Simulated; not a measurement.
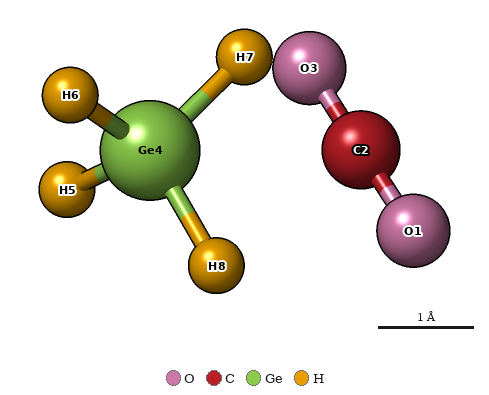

*The structure as given in the input (ball-and-stick view, seen at a tilt; atoms are numbered from 1 in the order of the input). Sticks mark near contacts.*

Bond lengths as drawn: C–O 1.14 Å and Ge–H 1.48 to 1.49 Å.

# Run report: CH$_{4}$GeO$_{2}$, geometry relaxation

The run: geometry relaxation of CH$_{4}$GeO$_{2}$, SMILES O=C=O.[GeH4]. Method and program: RKS PBE-D4/def2-SVP.

Figures and captions count atoms from 1; the log counts them from 0 in places.

Input:
```yaml
crystal:
  periodic: [false, false, false]
  atoms:
    - {symbol: O, position_ang: [-0.260600, -0.471500, -3.071900]}
    - {symbol: C, position_ang: [-0.009700, 0.261000, -2.231400]}
    - {symbol: O, position_ang: [0.239300, 1.003800, -1.396700]}
    - {symbol: Ge, position_ang: [0.009400, -0.146100, 1.331200]}
    - {symbol: H, position_ang: [-0.064100, -0.707700, 2.707100]}
    - {symbol: H, position_ang: [1.409100, 0.242700, 1.044900]}
    - {symbol: H, position_ang: [-0.895100, 1.020900, 1.236000]}
    - {symbol: H, position_ang: [-0.428400, -1.203200, 0.380800]}
basis:
  gaussian: {orbitals: def2-SVP}
hamiltonian: {xc: pbe, dispersion: d4}
relax: {f_tol: 0.03, max_steps: 250}
```

Machine: 4 threads of Arm Neoverse V2, 23 GiB of memory available, shared host.

Run as:
```bash
dft run in.yaml --threads 4 --pin off --events-out ev --progress --plain --max-ram 9574MiB
```

Output:
```
Functional definition: PBE
  name "PBE"
  cite "Perdew, Burke & Ernzerhof, Phys. Rev. Lett. 77, 3865 (1996) doi:10.1103/PhysRevLett.77.3865"
  parent pbe
  parameter kappa = 0.804
  parameter beta = 0.06672455060314922
  exchange = pbe_x(kappa = kappa, mu = beta*pi^2/3)
  correlation = pbe_c(beta = beta)
1027 factors; their error is unknown
mean field evaluation 1: about -61684.8177 eV, gradient 5.2e1 eV
mean field evaluation 2: about -61677.1717 eV, gradient 8.7e1 eV
mean field evaluation 4: about -61689.3169 eV, gradient 2.7e0 eV
mean field evaluation 8: about -61689.2802 eV, gradient 8.8e-2 eV
mean field -61689.28021914 eV, -2267.0392335576 hartree, gradient 1.8e-5 eV, S^2 0.000000; 0 other end points of the search recorded, 0 dependent functions left out
the calculation of the forces begins
reference -61689.28024947 eV, -2267.0392346719 hartree; 29, 29 occupied and 65, 65 virtual orbitals, 1027 factors
relax step   1: F+E_penalty+E_count = -61689.39565697 eV  Δ(F+E_penalty+E_count) = +0.000e0 eV  max|allowed force component| = 2.577e0 eV/Å  Δτ_max = 0.0000 Å  (25 SCF iters, accepted)
these checks for a lower state are left out or cut short: starts, cluster_reference, orbital_swaps, neighbouring_geometries, increment
1027 factors; their error is unknown
mean field evaluation 16: about -61689.3923 eV, gradient 1.0e1 eV
mean field -61689.57166462 eV, -2267.0499439812 hartree, gradient 3.6e-6 eV, S^2 0.000000; 0 other end points of the search recorded, 0 dependent functions left out
[... from here on the field's lines of each further geometry are left out, up to the last ...]
relax step   2: F+E_penalty+E_count = -61689.67977801 eV  Δ(F+E_penalty+E_count) = -2.841e-1 eV  max|allowed force component| = 2.734e-1 eV/Å  Δτ_max = 0.1935 Å  (30 SCF iters, accepted)
relax step   3: F+E_penalty+E_count = -61689.69138411 eV  Δ(F+E_penalty+E_count) = -1.161e-2 eV  max|allowed force component| = 3.235e-1 eV/Å  Δτ_max = 0.1857 Å  (30 SCF iters, accepted)
relax step   4: F+E_penalty+E_count = -61689.69393596 eV  Δ(F+E_penalty+E_count) = -2.552e-3 eV  max|allowed force component| = 1.247e-1 eV/Å  Δτ_max = 0.0808 Å  (28 SCF iters, accepted)
relax step   5: F+E_penalty+E_count = -61689.69487687 eV  Δ(F+E_penalty+E_count) = -9.409e-4 eV  max|allowed force component| = 5.764e-2 eV/Å  Δτ_max = 0.0487 Å  (25 SCF iters, accepted)
relax step   6: F+E_penalty+E_count = -61689.69546370 eV  Δ(F+E_penalty+E_count) = -5.868e-4 eV  max|allowed force component| = 5.642e-2 eV/Å  Δτ_max = 0.0396 Å  (24 SCF iters, accepted)
relax step   7: F+E_penalty+E_count = -61689.69595987 eV  Δ(F+E_penalty+E_count) = -4.962e-4 eV  max|allowed force component| = 5.593e-3 eV/Å  Δτ_max = 0.0365 Å  (24 SCF iters, accepted)
relax step   8: F+E_penalty+E_count = -61689.68628182 eV  Δ(F+E_penalty+E_count) = +9.678e-3 eV  max|allowed force component| = 8.792e-1 eV/Å  Δτ_max = 0.1988 Å  (30 SCF iters, rejected (line search))
relax step   9: F+E_penalty+E_count = -61689.69653574 eV  Δ(F+E_penalty+E_count) = -5.759e-4 eV  max|allowed force component| = 1.497e-1 eV/Å  Δτ_max = 0.0968 Å  (28 SCF iters, accepted)
relax step  10: F+E_penalty+E_count = -61689.69693970 eV  Δ(F+E_penalty+E_count) = -4.040e-4 eV  max|allowed force component| = 1.688e-1 eV/Å  Δτ_max = 0.0433 Å  (25 SCF iters, accepted)
relax step  11: F+E_penalty+E_count = -61689.69754234 eV  Δ(F+E_penalty+E_count) = -6.026e-4 eV  max|allowed force component| = 1.019e-1 eV/Å  Δτ_max = 0.0413 Å  (24 SCF iters, accepted)
relax step  12: F+E_penalty+E_count = -61689.69801477 eV  Δ(F+E_penalty+E_count) = -4.724e-4 eV  max|allowed force component| = 2.289e-2 eV/Å  Δτ_max = 0.0650 Å  (25 SCF iters, accepted)
relax step  13: F+E_penalty+E_count = -61689.69834686 eV  Δ(F+E_penalty+E_count) = -3.321e-4 eV  max|allowed force component| = 7.593e-2 eV/Å  Δτ_max = 0.0654 Å  (24 SCF iters, accepted)
the calculation of the forces begins
reference -61689.59185341 eV, -2267.0506859056 hartree; 29, 29 occupied and 65, 65 virtual orbitals, 1027 factors
relax step  14: F+E_penalty+E_count = -61689.69844581 eV  Δ(F+E_penalty+E_count) = -9.895e-5 eV  max|allowed force component| = 2.562e-2 eV/Å  Δτ_max = 0.0138 Å  (25 SCF iters, accepted)
1027 factors; their error is unknown
mean field evaluation 96: about -61689.6241 eV, gradient 3.0e0 eV
```

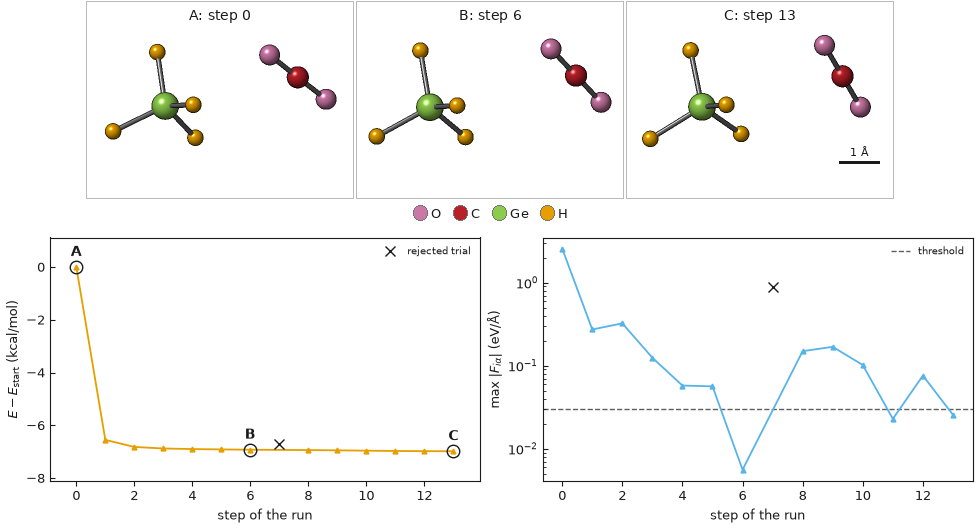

*Frames of the relaxation (ball-and-stick view, seen at a tilt) above the curves, on which the letters mark them (the first geometry is step 0 here and step 1 in the log).*

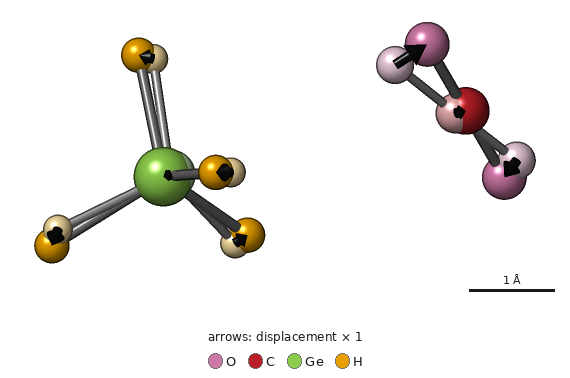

*Start (faint) and end (solid) with the displacements as black arrows, at true length (ball-and-stick view, seen at a tilt). The two geometries are laid on each other by the best rigid fit.*

Over 13 geometry steps the energy falls by 6.98 kcal/mol. The largest force component goes from 2.6 to 0.026 eV/Å. The line search rejected the trial step at point 7 (counted from 0) and went back. The atom that moves furthest after the best rigid fit is O3 (0.45 Å). Largest moves by element: O 0.45 Å, H 0.24 Å, C 0.13 Å, Ge 0.09 Å. Among the contacts that change: Ge4–H6 1.481 → 1.547 Å, Ge4–H5 1.488 → 1.549 Å, O1–C2 1.143 → 1.174 Å, C2–O3 1.145 → 1.175 Å. (Atoms are counted from 1 in the order of the input.)

```
mean field -61689.59182191 eV, -2267.0506847481 hartree, gradient 4.1e-5 eV, S^2 0.000000; 1 other end points of the search recorded, 0 dependent functions left out
the calculation of the forces begins
reference -61689.59185341 eV, -2267.0506859056 hartree; 29, 29 occupied and 65, 65 virtual orbitals, 1027 factors
Total energy: -61689.69847731 eV, -2267.0546042618 hartree
Atom 0 at    -0.348648    -0.689248    -2.948128 Å, force     0.007799     0.023286     0.018034 eV/Å
Atom 1 at    -0.024749     0.275029    -2.362289 Å, force    -0.000278     0.001754    -0.005432 eV/Å
Atom 2 at     0.299524     1.240665    -1.775852 Å, force    -0.007986    -0.025623    -0.012971 eV/Å
Atom 3 at     0.016439    -0.160064     1.419253 Å, force    -0.000256    -0.001581     0.000545 eV/Å
Atom 4 at    -0.151980    -0.929090     2.752771 Å, force    -0.001032    -0.001593    -0.002990 eV/Å
Atom 5 at     1.489008     0.284850     1.258333 Å, force    -0.000322     0.002525     0.000778 eV/Å
Atom 6 at    -0.913084     1.076075     1.410646 Å, force     0.001677     0.001413     0.000252 eV/Å
Atom 7 at    -0.366610    -1.098317     0.245267 Å, force     0.000398    -0.000182     0.001783 eV/Å
Dipole moment:     0.004818     0.016846    -0.009749 e Å
```

Trajectory as extended XYZ (Å, eV, eV/Å), 14 frames, from step=1 to step=14:
```
8
Properties=species:S:1:pos:R:3:forces:R:3 step=1 energy=-61689.39566
O    -0.2606   -0.4715   -3.0719   -0.7751  -2.3245  -2.5769
C    -0.0097    0.2610   -2.2314   -0.0085   0.0549  -0.1054
O     0.2393    1.0038   -1.3967    0.7890   2.3470   2.4344
Ge    0.0094   -0.1461    1.3312   -0.0028  -0.1229   0.2182
H    -0.0641   -0.7077    2.7071   -0.0647  -0.4499   1.1005
H     1.4091    0.2427    1.0449    1.1535   0.3251  -0.2271
H    -0.8951    1.0209    1.2360   -0.7538   0.9893  -0.0769
H    -0.4284   -1.2032    0.3808   -0.3375  -0.8190  -0.7667
8
Properties=species:S:1:pos:R:3:forces:R:3 step=2 energy=-61689.67978
O    -0.2763   -0.5177   -3.1673    0.0199   0.0154   0.0688
C    -0.0080    0.2912   -2.3601   -0.0118   0.0573  -0.0557
O     0.2584    1.1089   -1.5581   -0.0100  -0.0611  -0.0748
Ge    0.0077   -0.1684    1.4181   -0.0127  -0.0548   0.0343
H    -0.0733   -0.7504    2.8353   -0.0169  -0.0980   0.2370
H     1.4498    0.2379    1.1120    0.2734   0.0808  -0.0384
H    -0.9197    1.0418    1.3038   -0.1714   0.2347  -0.0028
H    -0.4388   -1.2433    0.4162   -0.0705  -0.1743  -0.1684
8
Properties=species:S:1:pos:R:3:forces:R:3 step=3 energy=-61689.69138
O    -0.2852   -0.5494   -3.2069    0.0949   0.2581   0.2581
C    -0.0056    0.3184   -2.4625   -0.0093   0.0497  -0.0270
O     0.2724    1.1934   -1.7229   -0.0910  -0.3235  -0.2191
Ge    0.0056   -0.1863    1.4792   -0.0083  -0.0224  -0.0071
H    -0.0805   -0.7779    2.9050   -0.0043  -0.0209   0.0398
H     1.4616    0.2261    1.1779    0.0564   0.0223  -0.0068
H    -0.9263    1.0385    1.3698   -0.0312   0.0519  -0.0005
H    -0.4421   -1.2629    0.4603   -0.0073  -0.0152  -0.0373
8
Properties=species:S:1:pos:R:3:forces:R:3 step=4 energy=-61689.69394
O    -0.2729   -0.5225   -3.2821    0.0097   0.0122   0.0262
C    -0.0124    0.3009   -2.4871   -0.0411  -0.0920  -0.1101
O     0.2468    1.1263   -1.6937    0.0282   0.0718   0.0897
Ge    0.0089   -0.1761    1.4870    0.0134   0.0238   0.1247
H    -0.0828   -0.7881    2.9085   -0.0021  -0.0034  -0.0164
H     1.4694    0.2396    1.2063    0.0344   0.0115  -0.0190
H    -0.9186    1.0561    1.4038   -0.0192   0.0275  -0.0160
H    -0.4384   -1.2363    0.4573   -0.0232  -0.0513  -0.0792
8
Properties=species:S:1:pos:R:3:forces:R:3 step=5 energy=-61689.69488
O    -0.2744   -0.5301   -3.2763    0.0160   0.0380   0.0475
C    -0.0175    0.2876   -2.4740   -0.0239  -0.0485  -0.0576
O     0.2385    1.1069   -1.6718    0.0068   0.0097   0.0090
Ge    0.0121   -0.1684    1.4870    0.0029   0.0110   0.0093
H    -0.0928   -0.8111    2.8960    0.0023   0.0213  -0.0493
H     1.4763    0.2511    1.2119   -0.0120  -0.0042   0.0199
H    -0.9142    1.0689    1.4054    0.0115  -0.0144   0.0177
H    -0.4280   -1.2047    0.4218   -0.0036  -0.0129   0.0035
8
Properties=species:S:1:pos:R:3:forces:R:3 step=6 energy=-61689.69546
O    -0.2817   -0.5507   -3.2432   -0.0067  -0.0272  -0.0135
C    -0.0193    0.2862   -2.4640   -0.0140  -0.0306  -0.0404
O     0.2431    1.1249   -1.6852    0.0197   0.0564   0.0554
Ge    0.0130   -0.1672    1.4796    0.0006   0.0047   0.0047
H    -0.1006   -0.8241    2.8793    0.0000   0.0066  -0.0208
H     1.4790    0.2541    1.2216   -0.0024  -0.0001   0.0084
H    -0.9122    1.0705    1.4093    0.0041  -0.0037   0.0078
H    -0.4215   -1.1937    0.4026   -0.0015  -0.0063  -0.0015
8
Properties=species:S:1:pos:R:3:forces:R:3 step=7 energy=-61689.69596
O    -0.2913   -0.5716   -3.2148   -0.0005  -0.0002   0.0053
C    -0.0215    0.2832   -2.4574    0.0008   0.0023   0.0043
O     0.2488    1.1390   -1.6989   -0.0009  -0.0032  -0.0056
Ge    0.0143   -0.1648    1.4743    0.0000  -0.0005  -0.0009
H    -0.1096   -0.8405    2.8628   -0.0012  -0.0021  -0.0014
H     1.4822    0.2598    1.2354    0.0000   0.0008   0.0005
H    -0.9102    1.0736    1.4169    0.0004   0.0002   0.0000
H    -0.4128   -1.1788    0.3819    0.0014   0.0028  -0.0023
8
Properties=species:S:1:pos:R:3:forces:R:3 step=8 energy=-61689.68628 accepted=F
O    -0.3296   -0.6710   -3.0470    0.2521   0.8231   0.5630
C    -0.0288    0.2753   -2.4030    0.0384   0.0556   0.0470
O     0.2753    1.2225   -1.7571   -0.2902  -0.8792  -0.6023
Ge    0.0182   -0.1595    1.4408    0.0033  -0.0472  -0.0352
H    -0.1467   -0.9077    2.7851   -0.0027  -0.0187   0.0208
H     1.4921    0.2769    1.2717    0.0042  -0.0021  -0.0129
H    -0.9023    1.0806    1.4268   -0.0234   0.0262  -0.0137
H    -0.3782   -1.1170    0.2828    0.0182   0.0424   0.0333
8
Properties=species:S:1:pos:R:3:forces:R:3 step=9 energy=-61689.69654
O    -0.3100   -0.6200   -3.1331    0.0375   0.1349   0.1121
C    -0.0271    0.2737   -2.4244    0.0154   0.0179   0.0187
O     0.2576    1.1681   -1.7143   -0.0519  -0.1497  -0.1290
Ge    0.0175   -0.1581    1.4541   -0.0009  -0.0254  -0.0107
H    -0.1311   -0.8796    2.8166   -0.0006  -0.0022   0.0030
H     1.4901    0.2722    1.2558   -0.0056  -0.0006  -0.0043
H    -0.9052    1.0822    1.4226   -0.0027   0.0034  -0.0055
H    -0.3919   -1.1386    0.3225    0.0088   0.0216   0.0158
8
Properties=species:S:1:pos:R:3:forces:R:3 step=10 energy=-61689.69694
O    -0.3169   -0.6372   -3.0940    0.0428   0.1511   0.1180
C    -0.0259    0.2783   -2.4169    0.0150   0.0167   0.0144
O     0.2672    1.1950   -1.7388   -0.0579  -0.1688  -0.1254
Ge    0.0166   -0.1620    1.4514    0.0006  -0.0124  -0.0164
H    -0.1348   -0.8884    2.8113    0.0002   0.0011  -0.0066
H     1.4887    0.2714    1.2552   -0.0043  -0.0025   0.0017
H    -0.9062    1.0785    1.4191   -0.0027   0.0009   0.0007
H    -0.3887   -1.1356    0.3128    0.0062   0.0138   0.0136
8
Properties=species:S:1:pos:R:3:forces:R:3 step=11 energy=-61689.69754
O    -0.3226   -0.6477   -3.0544    0.0274   0.0978   0.0770
C    -0.0247    0.2781   -2.3956    0.0085   0.0038  -0.0007
O     0.2748    1.2050   -1.7362   -0.0360  -0.1019  -0.0738
Ge    0.0160   -0.1614    1.4374    0.0012  -0.0053   0.0090
H    -0.1365   -0.8922    2.7944   -0.0014  -0.0032  -0.0020
H     1.4884    0.2729    1.2473   -0.0034   0.0019  -0.0034
H    -0.9093    1.0775    1.4102    0.0015   0.0006  -0.0043
H    -0.3862   -1.1322    0.2968    0.0022   0.0062  -0.0018
8
Properties=species:S:1:pos:R:3:forces:R:3 step=12 energy=-61689.69802
O    -0.3340   -0.6675   -2.9935    0.0058   0.0229   0.0221
C    -0.0241    0.2756   -2.3672    0.0008  -0.0047  -0.0107
O     0.2867    1.2200   -1.7405   -0.0065  -0.0165  -0.0148
Ge    0.0159   -0.1615    1.4246   -0.0004   0.0128  -0.0137
H    -0.1438   -0.9102    2.7710    0.0022   0.0052  -0.0058
H     1.4863    0.2808    1.2396    0.0069  -0.0044   0.0131
H    -0.9095    1.0774    1.3988   -0.0051  -0.0012   0.0132
H    -0.3777   -1.1148    0.2673   -0.0037  -0.0140  -0.0033
8
Properties=species:S:1:pos:R:3:forces:R:3 step=13 energy=-61689.69835
O    -0.3485   -0.6921   -2.9346    0.0261   0.0759   0.0488
C    -0.0234    0.2773   -2.3567   -0.0031  -0.0026  -0.0102
O     0.3018    1.2482   -1.7784   -0.0239  -0.0754  -0.0398
Ge    0.0157   -0.1615    1.4160   -0.0016  -0.0018   0.0034
H    -0.1517   -0.9292    2.7506    0.0006   0.0026  -0.0030
H     1.4876    0.2846    1.2523    0.0020  -0.0011   0.0016
H    -0.9128    1.0754    1.4058   -0.0013  -0.0012   0.0011
H    -0.3688   -1.1029    0.2450    0.0014   0.0036  -0.0021
8
Properties=species:S:1:pos:R:3:forces:R:3 step=14 energy=-61689.69845
O    -0.3486   -0.6892   -2.9481    0.0078   0.0233   0.0180
C    -0.0247    0.2750   -2.3623   -0.0003   0.0018  -0.0054
O     0.2995    1.2407   -1.7759   -0.0080  -0.0256  -0.0130
Ge    0.0164   -0.1601    1.4193   -0.0003  -0.0016   0.0005
H    -0.1520   -0.9291    2.7528   -0.0010  -0.0016  -0.0030
H     1.4890    0.2848    1.2583   -0.0003   0.0025   0.0008
H    -0.9131    1.0761    1.4106    0.0017   0.0014   0.0003
H    -0.3666   -1.0983    0.2453    0.0004  -0.0002   0.0018
```

Summary:

| quantity | value |
| --- | --- |
| outcome | converged |
| total energy | −61689.6985 eV |
| mean-field energy | −61689.5919 eV |
| dispersion energy | −0.1066 eV |
| SCF solution under orbital rotations | stable |
| largest force (length of the vector) at the end | 0.030 eV/Å |
| dipole moment | 0.10 D |
| wall time | 10 s (CPU time 34 s) |
| peak memory | 0.13 GiB |
